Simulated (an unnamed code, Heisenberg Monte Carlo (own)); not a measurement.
## CrO2: checking a spin model with pencil and paper

The couplings of CrO2 come from one DFT run. What ordering temperature do they give in mean field, and can the program's values be reproduced by hand?

Main program and level: unnamed code; PBE with U = 4.55 eV on Cr d; plane-wave spin-polarised DFT, collinear, default PAW files, exchange couplings from one run's states.

In doubt: couplings from runs with rigid moments are approximate, which bears on exchange couplings and what follows from them.

**1. The starting structure**

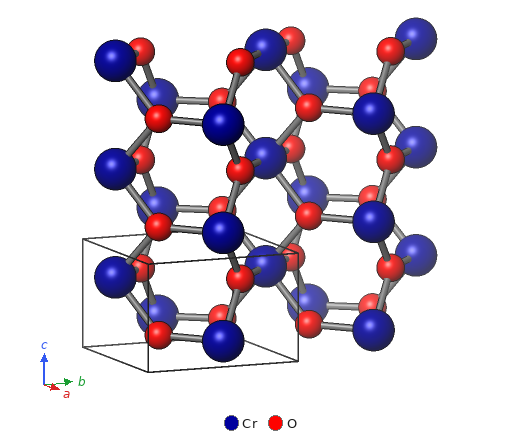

Start, viewed slightly off an axis; chromium blue, oxygen red. 1×2×3 cells are drawn. Some periodic images of atoms are drawn too.

As a file:

```cif
data_structure
_symmetry_space_group_name_H-M 'P 1'
_symmetry_Int_Tables_number 1
_cell_length_a 4.4713
_cell_length_b 4.4713
_cell_length_c 2.9952
_cell_angle_alpha 90.000
_cell_angle_beta 90.000
_cell_angle_gamma 90.000
_cell_volume 59.88
loop_
_atom_site_label
_atom_site_type_symbol
_atom_site_fract_x
_atom_site_fract_y
_atom_site_fract_z
_atom_site_occupancy
Cr1 Cr 0.00000 0.50000 0.23845 1
Cr2 Cr 0.50000 0.00000 0.76155 1
O3 O 0.70171 0.20171 0.25362 1
O4 O 0.29829 0.79829 0.25362 1
O5 O 0.20171 0.29829 0.74638 1
O6 O 0.79829 0.70171 0.74638 1
```

**2. Given**

File input.yaml:

```yaml
crystal:
  lattice:
    - [4.4713430006, 0.0, 0.0]
    - [0.0, 4.4713430006, 0.0]
    - [0.0, 0.0, 2.995176]
  atoms:
    - { symbol: Cr, position: [0.0, 0.5, 0.2384505], spin: 2.1 }
    - { symbol: Cr, position: [0.5, 0.0, 0.7615495], spin: 2.1 }
    - { symbol: O, position: [0.701707, 0.201707, 0.2536235] }
    - { symbol: O, position: [0.298293, 0.798293, 0.2536235] }
    - { symbol: O, position: [0.201707, 0.298293, 0.7463765] }
    - { symbol: O, position: [0.798293, 0.701707, 0.7463765] }
magnetization:
  spin_polarized: true
kpoints:
  mp_grid: { grid: [6, 6, 10] }
  band_path:
    path:
      - [0.0, 0.0, 0.0]
      - [0.0, 0.5, 0.0]
      - [0.5, 0.5, 0.0]
      - [0.0, 0.0, 0.0]
      - [0.0, 0.0, 0.5]
      - [0.0, 0.5, 0.5]
      - [0.5, 0.5, 0.5]
    npoints: 11
hamiltonian:
  xc: pbe
  hubbard:
    sites:
      - { species: Cr, l: d, u_eff: 4.55, starting_ns: occupation_matrices }
    projectors: ortho-atomic
scf:
  occupations: { method: fermi_dirac, width: 0.1 }
  lower_state_search: "off"
output:
  write_bands: true
  eigenstates:
    nscf_kmesh: { grid: [8, 8, 12] }
    top_band: c39
    exchange_couplings: { magnetic: [{ species: Cr }] }
checkpoint:
  read: ground.run
```

Command:

```bash
$ dft run input.yaml --threads 4 --pin off --max-ram 8192MiB --backend cpu --events-out ev --progress --plain --runs-dir out
```

Numbers of over 12 decimals in the logs are rounded to 6 here.

Output:

```text
[...]
k-point 0 ↑: bands = [... 22 lower, 7.1410, 7.1483, 7.3417, 8.6261, 9.1620, 9.1620, 9.7541, 10.4609, ... 5 higher]
  k-point 1 ↑: bands = [... 22 lower, 7.0244, 7.3267, 7.4158, 8.5051, 9.2735, 9.2735, 9.6576, 10.4123, ... 5 higher]
  k-point 2 ↑: bands = [... 22 lower, 7.1128, 7.2350, 7.5330, 8.2520, 9.4369, 9.5118, 9.5118, 10.2720, ... 5 higher]
  k-point 59 ↓: bands = [... 22 lower, 8.3199, 8.3199, 13.2805, 13.2805, 13.6788, 13.6788, 14.1527, 14.1527, ... 5 higher]
Occupation matrices written to <dir>
[key lines of the parts left out:]
SCF converged after 13 iterations
Magnetization: 4.0000 μB (28.0000 up, 24.0000 down)
Free energy (F): -9019.555277 eV
Fermi energy:    9.497798 eV
```

Wall time 15 min (4 threads of Arm Neoverse V1, shared host); peak memory 1.6 GiB; 59 min of CPU time.

This run about the ferromagnetic state, at constrained moments, gave the couplings below. The convention is E = −Σ J_ij e_i·e_j over ordered pairs of unit vectors, so every pair counts twice and J > 0 favours parallel moments. The Cr atoms that carry the moments see the same couplings, so one of them stands for all; s is +1 for neighbours whose moment is parallel in this state and −1 for opposed ones.

```tsv
distance (Å)	neighbours z	s	J (meV)
3.00	2	+1	14.2
3.47	4	+1	17.5
3.53	4	+1	13.1
4.47	4	+1	1.45
5.38	8	+1	0.777
```

Shells beyond 5.38 Å are left out: from this cut on the running sum stays, over the next shells, within 2.5 % of the sum out to 11.0 Å, so closeness to the program's value is partly built in; the exercise shows the formula.

**3. Mean-field temperature**

Replace the neighbours of one spin by their thermal mean, ⟨e_j⟩ = s_j m ẑ. Since each pair enters the energy twice, the spin feels E = −h e_z with h = 2 J₀ m and J₀ = Σ z s J. A classical unit vector in this field has m = L(h/k_BT), and the Langevin function starts as L(x) ≈ x/3. A solution with m ≠ 0 first appears where 2 J₀/(3 k_BT) = 1.

| distance (Å) | z × s × J | term (meV) | running J₀ (meV) | 2 J₀/3k_B (K) |
| --- | --- | --- | --- | --- |
| 3.00 | 2 × (+1) × (14.2) | 28.4 | 28.4 | 220 |
| 3.47 | 4 × (+1) × (17.5) | 70 | 98.4 | 761 |
| 3.53 | 4 × (+1) × (13.1) | 52.4 | 151 | 1167 |
| 4.47 | 4 × (+1) × (1.45) | 5.8 | 157 | 1212 |
| 5.38 | 8 × (+1) × (0.777) | 6.22 | 163 | 1260 |

With k_B = 0.08617 meV/K: T = 2 × 162.8 / (3 × 0.08617) = 1260 K. The program, summing all shells, gives 1251 K.

**4. Energies of other orders**

The energy of a collinear order is −Σ z s J a spin, with the signs s of that order. Summed by program over every pair out to 11.0 Å, against the free energies of self-consistent runs at a smearing of 0.1 eV (meV a magnetic atom, above «ferro ++»; q in fractions of the reciprocal vectors of the smallest cell; some runs did not keep their typed orbital occupations):

| typed order | from the couplings | self-consistent | largest moment (μB) |
| --- | --- | --- | --- |
| antiferro q=(0,0,1/2) +−−+ | 175 | 194 | 2.03 |
| antiferro q=(0,1/2,1/2) +−+− | 189 | 214 | 2.02 |
| antiferro q=(0,0,1/2) +−+− | 210 | 242 | 1.99 |
| antiferro +− | 245 | 319 | 1.89 |

**5. What came out**

```
J₀ from the table                     : 163 meV
mean-field temperature by hand        : 1260 K
mean-field temperature of the program : 1251 K
```

In words: The table gives J₀ = 163 meV and a mean-field temperature of 1260 K, 0.68 % from the program's value. Summed by distance, the neighbours at 3.47 Å support the order most, with 70 meV. The couplings miss the energies of the other orders by up to 23 %; leaving out the last 1 Å of pairs moves the sums by up to 0.0416 meV. Fluctuations lower the estimate: 933 K by Tyablikov, 944 K by Monte Carlo (own code), smoothed heat-capacity peak and 1046 K by its susceptibility peak, against 1251 K in mean field.

Caveats: Couplings at another state differ pair by pair by 32 % of their summed size (both at rigid moments); this tests the other formula, not the couplings tabled. In sibling runs with other settings (the kind of rotation and doping; 7 of 7 at rigid moments) the mean-field temperature, where this order stays the lowest by its couplings, runs from 634 to 813 K. This exercise is set only for crystals whose listed pairs give the program's mean-field value within 4 %, so that agreement is no test of the method. Temperatures are for classical spins of fixed length. The cell is a computed entry of a database, at its computed volume; whether it is the phase that this substance takes at low temperature was not checked, so the results belong to this structure alone. The program's own search for lower states was off in the run that this rests on. This state has no gap, for one spin at least. Whether the real crystal is a metal was not checked: correlation or a distortion that this level or cell lacks can open a gap in such compounds, and a U can create order in a metal.

[Logs and program files are shortened in this print: banners, set-up blocks, solver, clock and traceback lines can be left out without a mark of their own.]

[Logs are printed without paths, hosts, clocks, repeated set-up lines and the standing remarks that a program may print on its own settings, such as how far it seeks lower states.]

[Hosts, paths, dates, database ids (printed as entryN), source tags and the programs' standing remarks are cut or masked in the printed files.]

[Where a cell is said to come from a database of computed structures, the database is the Materials Project.]
